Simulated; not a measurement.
## SiO2 (P3_121): B_O, q = 0

Wanted: the geometry of B_O at charge 0 in SiO2 (P3_121), and the states that it brings. We take a cell of 72 host atoms with 1 O taken out and 1 B put in.

Program: an electronic-structure code. Level of theory: plane-wave PAW DFT, r2SCAN; relaxation and single points of a defect supercell. Results are calculated unless marked as measured.

**1. The starting structure**

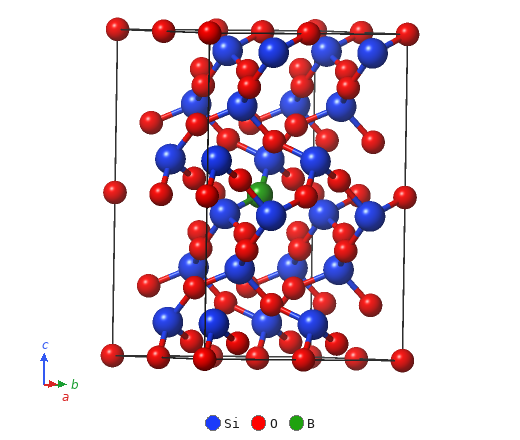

Start, viewed slightly off an axis; silicon blue, oxygen red, boron green. Bonds to atoms that aren't drawn are left out. Some periodic images of atoms are drawn too.

The cell holds 72 atoms: 24 Si, 47 O and 1 B. Cell: a = 9.842 Å, b = 9.842 Å, c = 10.833 Å, α = 90.0°, β = 90.0°, γ = 120.0°. It derives from SiO2 (space group P3_121). Nearest the centre at fractional (0.293, 0.428, 0.559): B14 at 0.00 Å, Si10 at 1.61 Å, Si30 at 1.62 Å, O16 at 2.62 Å, O34 at 2.62 Å, O9 at 2.62 Å, O35 at 2.64 Å, O4 at 2.65 Å.

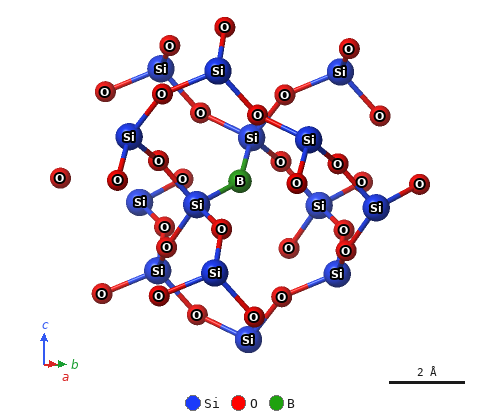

The atoms within 5 Å of the centre. Bonds to atoms that aren't drawn are left out.

Screening for the image-charge correction: ε∞ = (2.49, 2.49, 2.52), ε0 = (4.64, 4.64, 4.86), computed on the host (DFPT, PBEsol, on the r2SCAN cell), and a cell off the functional's own equilibrium shifts the ionic part.

The cell's shortest repeat is 9.8 Å.

The total moment is held at 3 μB.

**2. Relaxing the atoms, r2SCAN**

Each atom starts 0.05 Å or so off its site in a random direction. Forces are taken at one point at (¼, ¼, ¼). The moment is locked at 3 μB to get this spin state; other moments, where tried, are runs of their own.

Input file q0_M3.relax/input.yaml:

```yaml
crystal:
  lattice:
    - [9.84220413, 0.0, 0.0]
    - [-4.92110207, 8.52359881, 0.0]
    - [0.0, 0.0, 10.83306953]
  atoms:
    - { symbol: Si, position: [0.26551436, 0.26551436, 0.0] }
    - { symbol: Si, position: [0.0, 0.23448564, 0.33333333] }
    - { symbol: Si, position: [0.23448564, 0.0, 0.16666667] }
    - { symbol: O, position: [0.13451903, 0.2066065, 0.39229212] }
    - { symbol: O, position: [0.2933935, 0.42791253, 0.05895878] }
    - { symbol: O, position: [0.07208747, 0.36548097, 0.22562545] }
    - { symbol: O, position: [0.2066065, 0.13451903, 0.10770788] }
    - { symbol: O, position: [0.36548097, 0.07208747, 0.27437455] }
    - { symbol: O, position: [0.42791253, 0.2933935, 0.44104122] }
    - { symbol: Si, position: [0.26551436, 0.26551436, 0.5] }
    - { symbol: Si, position: [0.0, 0.23448564, 0.83333333] }
    - { symbol: Si, position: [0.23448564, 0.0, 0.66666667] }
    - { symbol: O, position: [0.13451903, 0.2066065, 0.89229212] }
    - { symbol: B, position: [0.2933935, 0.42791253, 0.55895878] }
    - { symbol: O, position: [0.07208747, 0.36548097, 0.72562545] }
    - { symbol: O, position: [0.2066065, 0.13451903, 0.60770788] }
    - { symbol: O, position: [0.36548097, 0.07208747, 0.77437455] }
    - { symbol: O, position: [0.42791253, 0.2933935, 0.94104122] }
    - { symbol: Si, position: [0.26551436, 0.76551436, 0.0] }
    - { symbol: Si, position: [0.0, 0.73448564, 0.33333333] }
    - { symbol: Si, position: [0.23448564, 0.5, 0.16666667] }
    - { symbol: O, position: [0.13451903, 0.7066065, 0.39229212] }
    - { symbol: O, position: [0.2933935, 0.92791253, 0.05895878] }
    - { symbol: O, position: [0.07208747, 0.86548097, 0.22562545] }
    - { symbol: O, position: [0.2066065, 0.63451903, 0.10770788] }
    - { symbol: O, position: [0.36548097, 0.57208747, 0.27437455] }
    - { symbol: O, position: [0.42791253, 0.7933935, 0.44104122] }
    - { symbol: Si, position: [0.26551436, 0.76551436, 0.5] }
    - { symbol: Si, position: [0.0, 0.73448564, 0.83333333] }
    - { symbol: Si, position: [0.23448564, 0.5, 0.66666667] }
    - { symbol: O, position: [0.13451903, 0.7066065, 0.89229212] }
    - { symbol: O, position: [0.2933935, 0.92791253, 0.55895878] }
    - { symbol: O, position: [0.07208747, 0.86548097, 0.72562545] }
    - { symbol: O, position: [0.2066065, 0.63451903, 0.60770788] }
    - { symbol: O, position: [0.36548097, 0.57208747, 0.77437455] }
    - { symbol: O, position: [0.42791253, 0.7933935, 0.94104122] }
    - { symbol: Si, position: [0.76551436, 0.26551436, 0.0] }
    - { symbol: Si, position: [0.5, 0.23448564, 0.33333333] }
    - { symbol: Si, position: [0.73448564, 0.0, 0.16666667] }
    - { symbol: O, position: [0.63451903, 0.2066065, 0.39229212] }
    - { symbol: O, position: [0.7933935, 0.42791253, 0.05895878] }
    - { symbol: O, position: [0.57208747, 0.36548097, 0.22562545] }
    - { symbol: O, position: [0.7066065, 0.13451903, 0.10770788] }
    - { symbol: O, position: [0.86548097, 0.07208747, 0.27437455] }
    - { symbol: O, position: [0.92791253, 0.2933935, 0.44104122] }
    - { symbol: Si, position: [0.76551436, 0.26551436, 0.5] }
    - { symbol: Si, position: [0.5, 0.23448564, 0.83333333] }
    - { symbol: Si, position: [0.73448564, 0.0, 0.66666667] }
    - { symbol: O, position: [0.63451903, 0.2066065, 0.89229212] }
    - { symbol: O, position: [0.7933935, 0.42791253, 0.55895878] }
    - { symbol: O, position: [0.57208747, 0.36548097, 0.72562545] }
    - { symbol: O, position: [0.7066065, 0.13451903, 0.60770788] }
    - { symbol: O, position: [0.86548097, 0.07208747, 0.77437455] }
    - { symbol: O, position: [0.92791253, 0.2933935, 0.94104122] }
    - { symbol: Si, position: [0.76551436, 0.76551436, 0.0] }
    - { symbol: Si, position: [0.5, 0.73448564, 0.33333333] }
    - { symbol: Si, position: [0.73448564, 0.5, 0.16666667] }
    - { symbol: O, position: [0.63451903, 0.7066065, 0.39229212] }
    - { symbol: O, position: [0.7933935, 0.92791253, 0.05895878] }
    - { symbol: O, position: [0.57208747, 0.86548097, 0.22562545] }
    - { symbol: O, position: [0.7066065, 0.63451903, 0.10770788] }
    - { symbol: O, position: [0.86548097, 0.57208747, 0.27437455] }
    - { symbol: O, position: [0.92791253, 0.7933935, 0.44104122] }
    - { symbol: Si, position: [0.76551436, 0.76551436, 0.5] }
    - { symbol: Si, position: [0.5, 0.73448564, 0.83333333] }
    - { symbol: Si, position: [0.73448564, 0.5, 0.66666667] }
    - { symbol: O, position: [0.63451903, 0.7066065, 0.89229212] }
    - { symbol: O, position: [0.7933935, 0.92791253, 0.55895878] }
    - { symbol: O, position: [0.57208747, 0.86548097, 0.72562545] }
    - { symbol: O, position: [0.7066065, 0.63451903, 0.60770788] }
    - { symbol: O, position: [0.86548097, 0.57208747, 0.77437455] }
    - { symbol: O, position: [0.92791253, 0.7933935, 0.94104122] }
  host:
    repeats: [2, 2, 2]
    atoms:
      - { symbol: Si, position: [0.53102872, 0.53102872, 0.0] }
      - { symbol: Si, position: [0.0, 0.46897128, 0.66666667] }
      # ... 7 more atoms of the perfect host
basis:
  ecutwfc: 500
  xc_grid: 2
hamiltonian:
  xc: r2scan
  pseudopotentials: { kind: paw, paw: { folder: soft_1 } }
kpoints:
  mp_grid: { grid: [1, 1, 1], shift: [0.25, 0.25, 0.25] }
magnetization:
  spin_polarized: true
  initial_magnetization: 3
  spin_locking: { lock_magnetization: hard }
scf:
  occupations: { method: fixed }
  max_iter: 100
output:
  forces: true
  charged_corrections:
    epsilon: [2.49, 2.49, 2.52]
    static_epsilon: [4.64, 4.64, 4.86]
    defect_position: [0.293394, 0.427913, 0.558959]
relax:
  f_tol: 0.02
  max_steps: 80
  random_displacement: { amplitude: 0.05, seed: 6923 }
checkpoint:
  write: "../q0_M3.relax.run"
  compress: false
  write_wavefunctions: true
  write_every: 100000
```

Started as:

```sh
dft run input.yaml --threads 4 --pin off --max-ram 15073MiB --backend cpu --events-out ev --progress --plain --runs-dir out
```

Numbers of over 12 decimals in the logs are rounded to 6 here.

The program printed:

```text
[... repeated set-up lines and file paths are left out, and long positions are rounded to six places ...]
Warning: This run holds its total moment fixed (magnetization.spin_locking.lock_magnetization: hard) and mixes its density by anderson or broyden (scf.mixing.algorithm, typed or taken by auto). [...]
Engine: dft, aarch64-unknown-linux-gnu
Pseudopotentials: kind: paw
Pseudopotential: Si, paw, valence charge 4, recommended cutoff 500 eV (meta_gga), soft_1/Si.paw
Pseudopotential: O, paw, valence charge 6, recommended cutoff 500 eV (meta_gga), soft_1/O.paw
Pseudopotential: B, paw, valence charge 3, recommended cutoff 500 eV (meta_gga), soft_1/B.paw
Functional definition: r2SCAN
  parameter k0 = 0.174
  parameter k1 = 0.065
  parameter a1 = 4.9479
  exchange = r2scan_x(k0 = k0, k1 = k1, a1 = a1)
  correlation = r2scan_c
Crystal: 72 atoms, lattice volume = 908.797 Å³
Basis set: ecut = 500 eV, 23025 PW (Γ), exchange–correlation on 144×144×160 points (8 copies of the dense FFT grid, shifted against one another)
Bands: 264, of which v1, the nominal top of the filled ones, is band 191 counted from 1 (190 counted from 0)
Symmetry: 1 space group operations
k-points: 1
Non-local potential: Si, projectors of the file, l = 0: 2, l = 1: 2, l = 2: 1
Non-local potential: O, projectors of the file, l = 0: 2, l = 1: 2, l = 2: 1
Non-local potential: B, projectors of the file, l = 0: 2, l = 1: 2, l = 2: 1
PAW form: soft (Blöchl's): semilocal exchange-correlation on the pseudo side does not see the compensation charge
PAW frozen core: Si, regenerated for the run's functional (the file was generated under x = pbe(κ = 0.804, μ = 0.219515), c = pbe(β = 0.066725))
PAW frozen core: O, regenerated for the run's functional (the file was generated under x = pbe(κ = 0.804, μ = 0.219515), c = pbe(β = 0.066725))
PAW frozen core: B, regenerated for the run's functional (the file was generated under x = pbe(κ = 0.804, μ = 0.219515), c = pbe(β = 0.066725))
PAW one-centre angular grid: Si, 302 points (default); XC on 160 Gauss nodes
PAW one-centre angular grid: O, 302 points (default); XC on 160 Gauss nodes
PAW one-centre angular grid: B, 302 points (default); XC on 223 of its mesh's 2233 points in the sphere
Initial density: superposition of atomic densities (chi_scale 0.1, normalization cell, long waves kept (reshape's long-wave potential 0.42 eV rms))
Starting moments: Σ|m| = 3 μB on 72 of 72 sites
Initial wavefunctions: pseudopotential atomic-orbital guess
Functional: x = r2scan, c = r2scan; τ floored in thin density (d = 2e-4 eV/Å³)
SCF iter   1: F=—  HF=-42327.250011 eV  |F-HF|=—  |Δ(HF+E_count)|=         —  Δρ=6.55e-2 (↑6.55e-2 ↓6.42e-2)  dr2=1.49e2  dr2_τ=4.04e0  dr2_m=7.36e-1  M=3.000 μB ∫|m|=3.061 μB  β_m=1.20  ethr=3.10e-3  ⟨swp⟩=5.0  Hψ=1734  notcnv=0  defer=136
preconditioner: auto → Resta (q_TF=auto, 2.360 Å⁻¹)  ε∞=2.6  [insulator: Δε(μ)=0.068 eV  Ē_g=18.836 eV  n_scr=212 (ndim 8)  ℏωp=24.0 eV  f_vac=0.002  ε∞_Penn≈2.6]
spin=Collinear: Resta preconditioning applied to the charge; magnetization (m = ρ↑ − ρ↓) channel mixes plain (no charge-response kernel on spin).
SCF iter   2: F=—  HF=-42299.382030 eV  |F-HF|=—  |Δ(HF+E_count)|=    2.79e1  Δρ=3.36e-2 (↑3.26e-2 ↓3.36e-2)  dr2=4.32e1  dr2_τ=4.06e-1  dr2_m=7.36e-2  M=3.000 μB ∫|m|=3.203 μB  β_m=1.20  ethr=3.10e-3  ⟨swp⟩=4.0  Hψ=942  notcnv=0  defer=140  κ⁻¹=1.0e0(r=1)
SCF iter   3: F=—  HF=-42295.623318 eV  |F-HF|=—  |Δ(HF+E_count)|=    3.76e0  Δρ=1.87e-2 (↑1.64e-2 ↓1.87e-2)  dr2=5.18e0  dr2_τ=1.13e-1  dr2_m=4.47e-1  M=3.000 μB ∫|m|=3.319 μB  β_m=1.20  ethr=3.10e-3  ⟨swp⟩=4.0  Hψ=858  notcnv=0  defer=141  κ⁻¹=1.3e-1(r=2)
SCF iter   4: F=—  HF=-42296.638369 eV  |F-HF|=—  |Δ(HF+E_count)|=    1.02e0  Δρ=1.20e-2 (↑1.20e-2 ↓1.20e-2)  dr2=2.58e0  dr2_τ=5.15e-2  dr2_m=7.34e-3  M=3.000 μB ∫|m|=3.211 μB  β_m=1.20  ethr=1.36e-3  ⟨swp⟩=2.5  Hψ=712  notcnv=0  defer=143  κ⁻¹=1.3e-2(r=3)
SCF iter   5: F=—  HF=-42296.903700 eV  |F-HF|=—  |Δ(HF+E_count)|=   2.65e-1  Δρ=5.81e-3 (↑5.81e-3 ↓5.81e-3)  dr2=6.59e-1  dr2_τ=1.22e-2  dr2_m=1.11e-2  M=3.000 μB ∫|m|=3.104 μB  β_m=1.20  ethr=6.76e-4  ⟨swp⟩=2.5  Hψ=649  notcnv=0  defer=142  κ⁻¹=5.5e-3(r=4)
SCF iter   6: F=—  HF=-42297.057801 eV  |F-HF|=—  |Δ(HF+E_count)|=   1.54e-1  Δρ=1.41e-3 (↑1.25e-3 ↓1.41e-3)  dr2=4.55e-2  dr2_τ=9.13e-4  dr2_m=1.60e-3  M=3.000 μB ∫|m|=3.090 μB  β_m=1.20  ethr=1.73e-4  ⟨swp⟩=3.0  Hψ=685  notcnv=0  defer=143  κ⁻¹=8.1e-4(r=5)
SCF iter   7: F=—  HF=-42297.068572 eV  |F-HF|=—  |Δ(HF+E_count)|=   1.08e-2  Δρ=7.89e-4 (↑7.47e-4 ↓7.89e-4)  dr2=1.76e-2  dr2_τ=3.45e-4  dr2_m=1.16e-4  M=3.000 μB ∫|m|=3.087 μB  β_m=1.20  ethr=1.19e-5  ⟨swp⟩=2.5  Hψ=715  notcnv=0  defer=143  κ⁻¹=1.1e-4(r=6)
SCF iter   8: F=—  HF=-42297.074204 eV  |F-HF|=—  |Δ(HF+E_count)|=   5.63e-3  Δρ=3.59e-4 (↑3.53e-4 ↓3.59e-4)  dr2=3.01e-3  dr2_τ=7.47e-5  dr2_m=5.02e-5  M=3.000 μB ∫|m|=3.086 μB  β_m=1.20  ethr=4.63e-6  ⟨swp⟩=3.0  Hψ=687  notcnv=0  defer=143  κ⁻¹=2.2e-5(r=7)
SCF iter   9: F=—  HF=-42297.076894 eV  |F-HF|=—  |Δ(HF+E_count)|=   2.69e-3  Δρ=1.85e-4 (↑1.80e-4 ↓1.85e-4)  dr2=7.58e-4  dr2_τ=1.67e-5  dr2_m=9.93e-6  M=3.000 μB ∫|m|=3.083 μB  β_m=1.20  ethr=7.90e-7  ⟨swp⟩=2.0  Hψ=739  notcnv=0  defer=143  κ⁻¹=5.6e-6(r=8)
[...]
relax step   4: F+E_penalty+E_count = -42302.22982402 eV  Δ(F+E_penalty+E_count) = -3.180e-1 eV  max|allowed force component| = 5.064e-1 eV/Å  Δτ_max = 0.1949 Å  (7 SCF iters, dr2 threshold 1.00e-4 eV, accepted)
relax step   5: F+E_penalty+E_count = -42302.35023370 eV  Δ(F+E_penalty+E_count) = -1.204e-1 eV  max|allowed force component| = 6.064e-1 eV/Å  Δτ_max = 0.2000 Å  (8 SCF iters, dr2 threshold 2.52e-5 eV, accepted)
relax step   6: F+E_penalty+E_count = -42302.38874827 eV  Δ(F+E_penalty+E_count) = -3.851e-2 eV  max|allowed force component| = 7.375e-2 eV/Å  Δτ_max = 0.1564 Å  (7 SCF iters, dr2 threshold 3.62e-5 eV, accepted)
relax step   7: F+E_penalty+E_count = -42302.39130909 eV  Δ(F+E_penalty+E_count) = -2.561e-3 eV  max|allowed force component| = 2.085e-2 eV/Å  Δτ_max = 0.0672 Å  (10 SCF iters, accepted)
[...]
relax step   8: F+E_penalty+E_count = -42302.39166013 eV  Δ(F+E_penalty+E_count) = -3.510e-4 eV  max|allowed force component| = 7.524e-3 eV/Å  Δτ_max = 0.0239 Å  (8 SCF iters, accepted)
NSCF: frozen V_eff on 1 k-points
the band table was solved once a step of the walk had ended and its energy, with any forces and stress, was formed, with the checks that follow a solve (2913 applications of the Hamiltonian). They found nothing against the state; [...]
iter 1 solved again at ethr=2.16e-11 eV; its pass at ethr=3.10e-3 eV (dr2=8.21e-8 eV) is discarded
SCF iter   1: F=—  HF=-42302.391660 eV  |F-HF|=—  |Δ(HF+E_count)|=         —  Δρ=2.04e-6 (↑2.04e-6 ↓1.91e-6)  dr2=8.21e-8  dr2_τ=1.58e-9  dr2_m=4.70e-10  M=3.000 μB ∫|m|=3.085 μB  β_m=1.20  ethr=2.16e-11  ⟨swp⟩=1.0  Hψ=1468  notcnv=0
SCF iter   2: F=-42302.391660 eV  HF=-42302.391660 eV  |F-HF|=4.21e-8  |Δ(HF+E_count)|=   3.08e-8  Δρ=1.44e-6 (↑1.42e-6 ↓1.44e-6)  dr2=4.78e-8  dr2_τ=8.34e-10  dr2_m=2.08e-11  M=3.000 μB ∫|m|=3.085 μB  ethr=2.15e-11  ⟨swp⟩=3.5  Hψ=1119  notcnv=0
SCF 9 converged in 2 iterations: F = -42302.391660 eV  dr2 = 4.78e-8
NSCF: frozen V_eff on 1 k-points
the band table was solved once a step of the walk had ended and its energy, with any forces and stress, was formed, with the checks that follow a solve (1852 applications of the Hamiltonian). They found nothing against the state; [...]
SCF converged after 2 iterations
Stability not checked: this state was not tested for a lower state beside it, because the mixer in use, unlike msr1, does not test its closes by its own steps (another_mixer; see scf.mixing.algorithm and scf.lower_state_search)
Magnetization: 3.0000 μB (192.0000 up, 189.0000 down)
Absolute magnetization: 3.0874 μB (∫|ρ↑−ρ↓|, with the PAW one-centre terms)
Spin contamination: 0.0057 ħ² per cell (⟨S²⟩ above its minimum at these occupations)
Per-site moments (μB) at R_I (Å): [(1.3861171995224798e-5, 0.664600), (-0.00016615, 0.664196), (4.738489767037743e-5, 0.664238), [... 69 left out ...]
Free energy (F): -42302.391660 eV
Harris-Foulkes:  -42302.391660 eV  (|F-HF|=4.21e-8)
Internal energy: -42302.391660 eV  (E = F + TS)
E sigma→0 (E₀):  -42302.391660 eV
Fermi energy:    5.041102 (↑ 5.248087, ↓ 1.992565) eV
--- Per-component energies (eV) ---
  E_band       = -1894.422658
  E_kinetic    = 9273.995665
  E_local      = -23132.489501  (includes V_loc(G=0)·N_el)
  E_nonlocal   = 2948.774359
  E_hartree    = 8508.738614
  E_xc         = -4680.675325
  E_vxc        = -6159.899995  (∫ρ·V_xc dr)
  E_paw        = -20318.284629  (= ΣΔE_a)
  E_vpaw       = -2226.534084  (= ΣTr[D̂ρ^β])
  E_aug_tail   = 0.013319  (compensation charges beyond the density's cutoff)
  E_vtau       = 384.240181  (kinetic-family band-sum trace: ∫τ·v_τ [+ j·A + Jᵃ·Aᵃ] dr)
  E_ewald      = -14899.110093
  E_core_change = -3.354069  (= ΣΔE_core)
  E_smearing   = -0.000000  (= −TS)
  E_closure    = 0.000000  (closes the sum)
  Σ components = -42302.391660   (vs F -42302.391660, Δ=0.00e0)
--- Forces (eV/Å), atoms counted from 1 ---
  atom   1  Si    -0.00065971    -0.00028076    -0.00132375
  atom   2  Si     0.00250018    -0.00038114     0.00074046
  [... 1 atom left out ...]
  atom   4  O     -0.00203047    -0.00202637    -0.00190748
  [... 4 atoms left out ...]
  atom   9  O     -0.00058020    -0.00127737     0.00057318
  atom  10  Si     0.00278178    -0.00413526     0.00061594
  [... 3 atoms left out ...]
  atom  14  B     -0.00257951     0.00210676     0.00754650
  atom  15  O      0.00044720     0.00155967     0.00055173
  atom  16  O      0.00100671    -0.00084682    -0.00125180
  [... 9 atoms left out ...]
  atom  26  O      0.00025720     0.00100110    -0.00328400
  [... 3 atoms left out ...]
  atom  30  Si     0.00019003    -0.00171625     0.00076750
  [... 3 atoms left out ...]
  atom  34  O     -0.00182427     0.00151965    -0.00044431
  atom  35  O      0.00273921     0.00017560    -0.00252563
  [... 37 atoms left out ...]
  max |Σ_I F_I| component: 2.84e-3 eV/Å
--- Band table (eV) ---
  k-point 0 ↑: bands = ["-18.1602", "-18.0229", "-17.9916", "-17.9373", [... 256 left out ...] "14.9077", "14.9488", "15.0209", "15.0444"]
  k-point 0 ↓: bands = ["-18.1490", "-18.0120", "-17.9827", "-17.9221", [... 256 left out ...] "14.9524", "15.0256", "15.0581", "15.0844"]
--- Relaxed structure (8 steps of the walk, 8 accepted, 0 SCFs on fresh bases) ---
  F+E_penalty+E_count = -42302.39166013 eV   max|allowed force component| = 7.524e-3 eV/Å
  atoms:
    - { symbol: Si, position: [0.264944, 0.266960, 0.000613] }
    - { symbol: Si, position: [0.003930, 0.233498, 0.334643] }
    [... 1 atom left out ...]
    - { symbol: O, position: [0.134896, 0.198085, 0.391662] }
    [... 4 atoms left out ...]
    - { symbol: O, position: [0.423085, 0.263117, 0.443703] }
    - { symbol: Si, position: [0.267595, 0.257817, 0.499228] }
    [... 3 atoms left out ...]
    - { symbol: B, position: [0.353732, 0.480225, 0.537694] }
    - { symbol: O, position: [0.069516, 0.359492, 0.720362] }
    - { symbol: O, position: [0.200293, 0.134242, 0.612900] }
    [... 9 atoms left out ...]
    - { symbol: O, position: [0.371412, 0.579681, 0.270652] }
    [... 3 atoms left out ...]
    - { symbol: Si, position: [0.231840, 0.505405, 0.671109] }
    [... 3 atoms left out ...]
    - { symbol: O, position: [0.201754, 0.641319, 0.614215] }
    - { symbol: O, position: [0.350886, 0.572948, 0.788192] }
    [... 37 atoms left out ...]
```

It took 5.9 min on 4 threads of Arm Neoverse V1, shared host; peak memory 3.6 GiB.

(Part 1 of 2 ends here.)

[Logs are printed without paths, hosts, clocks, repeated set-up lines and the standing remarks that a program may print on its own settings, such as how far it seeks lower states.]

[Hosts, paths, dates, database ids (printed as entryN), source tags and the programs' standing remarks are cut or masked in the printed files.]

[A defect's name tells the site on which it was built; relaxed atoms can leave that site.]

[For some hosts the program warned that the k-mesh of the response run may be too coarse for force constants and the static dielectric constant; such warnings are not shown here.]
